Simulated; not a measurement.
# ZnSe (Stilleite): band gap by G0W0 on HSE06

Aim: the quasiparticle gap of ZnSe (Stilleite), starting from HSE06.

Method: HSE06, then G0W0 on it, plane waves, PAW, in the unnamed code.

**Experimental background.**

- Gap 2.695 ± 0.003 eV: excitonic gap from free-exciton PL, not corrected for exciton binding; photoluminescence; 300 K; bulk crystal (Bridgman-grown crystal, polished and etched) (“Alloy Disordering Effects on the Thermal Conductivity and Energy Gap Temperature Dependence of Cd1−xZnxSe Ternary Crystals Grown by the Bridgman Method”, 2023, pmc:10253836).

## (1) The structure

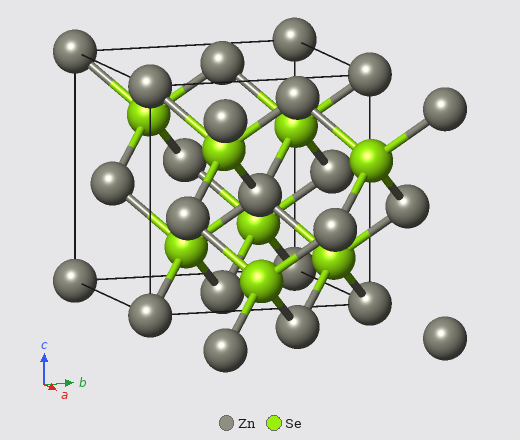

Start, viewed slightly off an axis; zinc grey, selenium green. 2×1×1 cells are drawn. This picture shows the conventional cell, with its axes. Bonds to atoms that aren't drawn are left out. Some periodic images of atoms are drawn too.

The cell and positions come from the Crystallography Open Database and are kept as given unless a step says otherwise. The default PAW set here is soft_1. Its files were made with PBE.

## (2) HSE06 levels on the mesh and at the corners of the zone

The screened hybrid is the usual rung above semilocal functionals: a quarter of exact exchange, cut off beyond a few ångström.

This step: DFT, HSE06, plane waves, PAW.

Input file input.yaml:

```yaml
crystal:
  lattice:
    - [0.0, 2.8338, 2.8338]
    - [2.8338, 0.0, 2.8338]
    - [2.8338, 2.8338, 0.0]
  atoms:
    - { symbol: Zn, position: [0.0, 0.0, 0.0] }
    - { symbol: Se, position: [0.25, 0.25, 0.25] }
kpoints:
  mp_grid: { grid: [4, 4, 4] }
  band_path:
    path:
      - [0.0, 0.0, 0.0]
      - [-0.5, -0.5, 0.0]
      - [-0.375, -0.375, 0.25]
      - [-0.375, 0.0, 0.375]
      - [0.0, 0.0, 0.5]
      - [-0.5, -0.25, 0.25]
    npoints: 1
hamiltonian:
  xc: hse06
  pseudopotentials: { kind: paw, paw: { folder: "./paw" } }
scf:
  occupations: { method: fixed }
  n_extra_bands: 4
output:
  eigenvalues: true
```

The run is started by

```console
dft run input.yaml --threads 3 --pin off --max-ram 92160MiB --backend cuda --events-out ev --progress --plain --runs-dir out --devices 1 --max-vram 13GiB
```

Numbers of over 12 decimals in the logs are rounded to 6 here.

The log of the run:

```text
scf.n_extra_bands = 4 over 14 filled bands (N_el = 28.0): the run solves 18 bands
GPUs: using 1 of 1 available (devices: 1).
Engine: dft, x86_64-unknown-linux-gnu
Pseudopotentials: kind: paw
Pseudopotential: Zn, paw, valence charge 12, recommended cutoff 420 eV (normal), <dir>
Pseudopotential: Se, paw, valence charge 16, recommended cutoff 420 eV (normal), <dir>
Functional definition: HSE06
  parameter a = 0.25
  parameter omega = 0.11/bohr
  exchange = pbe_x - a*pbe_x_sr(omega) + a*exact_x_sr(omega)
  correlation = pbe_c
davidson cushion auto → on  (no smearing: the cushion is to keep the highest requested band from converging to the state above it; pin scf.eigensolver.cushion to override)
device memory: the entry about to start is reckoned to put 0.8 GiB on a device that reports 70.2 GiB free (of which the cap on the GPU budget leaves the run 13.0 GiB)
GPU FFT provider: cuFFT
GPU libraries: cuBLAS 13.8.2, cuFFT 12.4.0, cuSOLVER 12.3.4
Crystal: 2 atoms, lattice volume = 45.513 Å³
Basis set: ecut = 420 eV, 893 PW (Γ)
Bands: 18, of which v1, the nominal top of the filled ones, is band 14 counted from 1 (13 counted from 0)
Symmetry: 24 space group operations
Space group: F-43m (ITA 216), of the structure as read, at distance tolerance 3.6e-5 Å
k-points: 8 of 64 (time reversal used)
Non-local potential: Zn, projectors of the file, l = 0: 2, l = 1: 2, l = 2: 3, l = 3: 1
Non-local potential: Se, projectors of the file, l = 0: 2, l = 1: 2, l = 2: 3, l = 3: 1
PAW form: soft (Blöchl's): semilocal exchange-correlation on the pseudo side does not see the compensation charge
PAW frozen core: Zn, regenerated for the run's functional, and the local potential with it (the file was generated under x = pbe(κ = 0.804, μ = 0.219515), c = pbe(β = 0.066725))
PAW frozen core: Se, regenerated for the run's functional, and the local potential with it (the file was generated under x = pbe(κ = 0.804, μ = 0.219515), c = pbe(β = 0.066725))
PAW one-centre angular grid: Zn, 590 points (default); XC on 64 Gauss nodes
PAW one-centre angular grid: Se, 590 points (default); XC on 64 Gauss nodes
Initial density: superposition of atomic densities (chi_scale 0.1, normalization cell, long waves kept (reshape's long-wave potential 0.00 eV rms))
Initial wavefunctions: pseudopotential atomic-orbital guess
GPU buffer pool allocated for 19683 grid points (all kernels)
GPU transforms: local potential and band sums: pruned to the plane-wave sphere, on 25×27×27
Functional: x = pbe(κ = 0.804, μ = 0.219515), c = pbe(β = 0.066725), warm-up for x = pbe(κ = 0.804, μ = 0.219515) + 0.25 (exact − pbe) at short range (hse, ω = 0.207870 Å⁻¹), c = pbe(β = 0.066725); HSE06 as pw.x's `hse` composes it (authors' and Libxc's form: `xc: wpbeh`)
SCF iter   1: F=—  HF=-8789.788455 eV  |F-HF|=—  |Δ(HF+E_count)|=         —  Δρ=6.54e-2  dr2=1.15e0  ethr=1.00e-1  ⟨swp⟩=6.8  Hψ=495  notcnv=0
preconditioner: auto → none  [insulator: Δε(μ)=1.157 eV  Ē_g=12.774 eV  n_scr=14 (ndim 8)  ℏωp=23.4 eV  f_vac=0.060]
SCF iter   2: F=—  HF=-8789.584716 eV  |F-HF|=—  |Δ(HF+E_count)|=   2.04e-1  Δρ=2.92e-2  dr2=2.49e-1  ethr=4.10e-3  ⟨swp⟩=4.0  Hψ=434  notcnv=0
SCF iter   3: F=—  HF=-8789.477537 eV  |F-HF|=—  |Δ(HF+E_count)|=   1.07e-1  Δρ=1.23e-2  dr2=3.75e-2  ethr=8.91e-4  ⟨swp⟩=3.1  Hψ=394  notcnv=0
iter 4 solved again at ethr=5.26e-6 eV; its pass at ethr=1.34e-4 eV (dr2=1.47e-3 eV) is discarded
SCF iter   4: F=—  HF=-8789.472893 eV  |F-HF|=—  |Δ(HF+E_count)|=   4.64e-3  Δρ=2.31e-3  dr2=1.42e-3  ethr=5.26e-6  ⟨swp⟩=4.0  Hψ=792  notcnv=0
SCF iter   5: F=—  HF=-8789.473366 eV  |F-HF|=—  |Δ(HF+E_count)|=   4.73e-4  Δρ=9.77e-4  dr2=2.70e-4  ethr=5.09e-6  ⟨swp⟩=3.6  Hψ=406  notcnv=0
SCF iter   6: F=-8789.473453 eV  HF=-8789.473460 eV  |F-HF|=7.08e-6  |Δ(HF+E_count)|=   9.41e-5  Δρ=8.28e-5  dr2=1.86e-6  ethr=9.64e-7  ⟨swp⟩=3.1  Hψ=401  notcnv=0
SCF 1 stopped early in 6 iterations: F = -8789.473453 eV  dr2 = 1.86e-6
  greatest PAW one-centre occupation: 1.000 electrons in one spin orbital (limit 2), on the Se atom at site 1 (counted from 0), in its partial waves of l = 2
device memory: the entry about to start is reckoned to put 1.5 GiB on a device that reports 70.0 GiB free (of which the cap on the GPU budget leaves the run 13.0 GiB)
GPU FFT provider: cuFFT
GPU libraries: cuBLAS 13.8.2, cuFFT 12.4.0, cuSOLVER 12.3.4
Initial density: handed on by an earlier stage of this run
Initial wavefunctions: those handed on with the density
GPU buffer pool allocated for 19683 grid points (all kernels)
GPU transforms: local potential and band sums: pruned to the plane-wave sphere, on 25×27×27
Functional: x = pbe(κ = 0.804, μ = 0.219515) + 0.25 (exact − pbe) at short range (hse, ω = 0.207870 Å⁻¹), c = pbe(β = 0.066725); HSE06 as pw.x's `hse` composes it (authors' and Libxc's form: `xc: wpbeh`)
Exchange kernel: α = 0.2500, screened, ω = 0.2079 Å⁻¹, Wigner–Seitz truncation, v(0) = 1027.1598 eV·Å³, q-mesh 4×4×4, nearest image of the exchange supercell L = 16.03 Å, pair-density grid 15×15×15, without the augmentation charges, whose exchange is taken in its separable form by FFT convolution over the k-point mesh (sized by the pseudopotential files, 24×24×24 at the most), smooth part of the exact exchange by density-matrix convolution in up to 1.35 GiB of GPU memory as planned if the GPU has room (build and FFT work areas not counted)
Frozen-core exchange: fock
SCF iter   1: F=—  HF=-8791.164621 eV  |F-HF|=—  |Δ(HF+E_count)|=         —  Δρ=2.12e-2  dr2=1.02e-1  ethr=6.66e-8  ⟨swp⟩=8.6  Hψ=970  notcnv=0
preconditioner: auto → none  [insulator: Δε(μ)=2.386 eV  Ē_g=14.419 eV  n_scr=14 (ndim 8)  ℏωp=23.4 eV  f_vac=0.122]
SCF iter   2: F=—  HF=-8791.129337 eV  |F-HF|=—  |Δ(HF+E_count)|=   3.53e-2  Δρ=4.68e-3  dr2=5.88e-3  ethr=6.66e-8  ⟨swp⟩=6.0  Hψ=736  notcnv=0
SCF iter   3: F=—  HF=-8791.140716 eV  |F-HF|=—  |Δ(HF+E_count)|=   1.14e-2  Δρ=3.92e-3  dr2=3.14e-3  ethr=6.66e-8  ⟨swp⟩=5.9  Hψ=699  notcnv=0
SCF iter   4: F=—  HF=-8791.140168 eV  |F-HF|=—  |Δ(HF+E_count)|=   5.48e-4  Δρ=8.53e-4  dr2=1.79e-4  ethr=6.66e-8  ⟨swp⟩=4.4  Hψ=598  notcnv=0
SCF iter   5: F=—  HF=-8791.140422 eV  |F-HF|=—  |Δ(HF+E_count)|=   2.54e-4  Δρ=1.79e-4  dr2=3.45e-5  ethr=6.66e-8  ⟨swp⟩=4.0  Hψ=519  notcnv=0
SCF iter   6: F=-8791.140414 eV  HF=-8791.140415 eV  |F-HF|=1.15e-6  |Δ(HF+E_count)|=   7.33e-6  Δρ=6.37e-5  dr2=1.54e-6  ethr=6.66e-8  ⟨swp⟩=3.2  Hψ=377  notcnv=0
SCF 2 stopped early in 6 iterations: F = -8791.140414 eV  dr2 = 1.54e-6
hybrid outer 1: dexx = +1.209e-2 eV, tail = 7.50e-5 eV
GPU FFT provider: cuFFT
GPU libraries: cuBLAS 13.8.2, cuFFT 12.4.0, cuSOLVER 12.3.4
GPU buffer pool allocated for 19683 grid points (all kernels)
GPU transforms: local potential and band sums: pruned to the plane-wave sphere, on 25×27×27
Exchange kernel: α = 0.2500, screened, ω = 0.2079 Å⁻¹, Wigner–Seitz truncation, v(0) = 1027.1598 eV·Å³, q-mesh 4×4×4, nearest image of the exchange supercell L = 16.03 Å, pair-density grid 15×15×15, without the augmentation charges, whose exchange is taken in its separable form by FFT convolution over the k-point mesh (sized by the pseudopotential files, 24×24×24 at the most), smooth part of the exact exchange by density-matrix convolution in up to 1.35 GiB of GPU memory as planned if the GPU has room (build and FFT work areas not counted)
Frozen-core exchange: fock
SCF iter   1: F=—  HF=-8791.140041 eV  |F-HF|=—  |Δ(HF+E_count)|=         —  Δρ=1.38e-4  dr2=5.10e-6  ethr=1.34e-6  ⟨swp⟩=3.0  Hψ=336  notcnv=0
preconditioner: auto → none  [insulator: Δε(μ)=2.434 eV  Ē_g=14.147 eV  n_scr=14 (ndim 8)  ℏωp=23.4 eV  f_vac=0.124]
iter 2 solved again at ethr=8.84e-10 eV; its pass at ethr=1.53e-8 eV (dr2=2.47e-7 eV) is discarded
SCF iter   2: F=—  HF=-8791.140041 eV  |F-HF|=—  |Δ(HF+E_count)|=   1.01e-7  Δρ=3.10e-5  dr2=3.71e-7  ethr=8.84e-10  ⟨swp⟩=2.0  Hψ=851  notcnv=0
SCF iter   3: F=—  HF=-8791.140042 eV  |F-HF|=—  |Δ(HF+E_count)|=   8.13e-7  Δρ=1.70e-5  dr2=1.70e-7  ethr=8.84e-10  ⟨swp⟩=4.0  Hψ=509  notcnv=0
SCF iter   4: F=-8791.140042 eV  HF=-8791.140042 eV  |F-HF|=1.40e-8  |Δ(HF+E_count)|=   5.83e-8  Δρ=7.78e-6  dr2=1.94e-8  ethr=5.70e-10  ⟨swp⟩=3.1  Hψ=351  notcnv=0
SCF 3 converged in 4 iterations: F = -8791.140042 eV  dr2 = 1.94e-8
hybrid outer 2: dexx = +9.249e-7 eV, tail = 8.64e-8 eV, Δε = 7.05e-3 eV (about 3.59e-4 eV left of the loop's levels)
device memory: the entry about to start is reckoned to put 0.3 GiB on a device that reports 74.4 GiB free (of which the cap on the GPU budget leaves the run 13.0 GiB)
NSCF: frozen V_eff on 6 k-points
hybrid SCF converged: 2 outer / 10 inner (+6 warm-up), last move |dexx| = 9.25e-7 eV, tail = 8.64e-8 eV
Stability not checked: this state was not tested for a lower state beside it, because the functional holds exact exchange (a hybrid, or Hartree-Fock), whose exchange loop this test does not read (fock_operator; see scf.lower_state_search)
Free energy (F): -8791.140042 eV
Frozen-core exchange: fock
Harris-Foulkes:  -8791.140042 eV  (|F-HF|=1.40e-8)
Internal energy: -8791.140042 eV  (E = F + TS)
E sigma→0 (E₀):  -8791.140042 eV
Fermi energy:    5.908644 eV
--- Per-component energies (eV) ---
  E_band       = -461.154737
  E_kinetic    = 256.973376
  E_local      = -4852.076280  (includes V_loc(G=0)·N_el)
  E_nonlocal   = 471.386865
  E_hartree    = 2248.925745
  E_xc         = -131.607568
  E_vxc        = -113.477239  (∫ρ·V_xc dr)
  E_exx        = -110.198543  (= α·E_x^exact, valence–valence)
  E_paw        = -3953.169828  (= ΣΔE_a)
  E_vpaw       = -501.410101  (= ΣTr[D̂ρ^β])
  E_aug_tail   = -0.000662  (compensation charges beyond the density's cutoff)
  E_ewald      = -2720.942845
  E_core_change = -0.430302  (= ΣΔE_core)
  E_smearing   = -0.000000  (= −TS)
  E_closure    = -0.000000  (closes the sum)
  Σ components = -8791.140042   (vs F -8791.140042, Δ=-1.82e-12)
--- Band table (eV; the first three rows and the last of 8) ---
  k-point 0: bands = [... 10 lower, -2.0298, 5.9086, 5.9086, 5.9086, 8.3428, 12.8552, 12.8552, 12.8552]
  k-point 1: bands = [... 10 lower, -2.0304, 2.6852, 5.4102, 5.4102, 9.7969, 13.5140, 13.5140, 13.6460]
  k-point 2: bands = [... 10 lower, -1.8434, 0.3777, 4.9960, 4.9960, 9.5675, 13.4031, 13.4031, 15.6361]
  k-point 7: bands = [... 10 lower, -1.6870, 0.9909, 2.9150, 3.1360, 12.3381, 12.7950, 14.1113, 14.6748]
```

Wall time 25 s (1 × NVIDIA H100 80GB HBM3 (shared by 6 runs) with 3 threads of AMD EPYC 7R13 (Zen 3), shared host); peak memory 1 GiB; 9.8 s of CPU time.

The column dr2 measures how far the density is from self-consistency, as an energy; F and HF (Harris–Foulkes) agree once it is small.

This step gave:

```yaml
gap: 2.434 eV
valence_top_at: Γ
conduction_bottom_at: Γ
least_direct_gap: 2.434 eV
exact_exchange_fraction: 0.25
```

The gap is direct, at Γ.

(Continued in part 2 of 2.)

[Paths, hosts, dates, memory and timing lines, banners, echoed tables and standing remarks are left out of the program output.]

[Logs are printed without paths, hosts, clocks, repeated set-up lines and the standing remarks that a program may print on its own settings, such as how far it seeks lower states.]

[Runs of the session that timed out or met a known fault of the program may be left out.]

[Cells called generated may have been cut or substituted from an entry of the Crystallography Open Database or the Materials Project.]

[Hosts, paths, dates, database ids (printed as entryN), source tags and the programs' standing remarks are cut or masked in the printed files.]
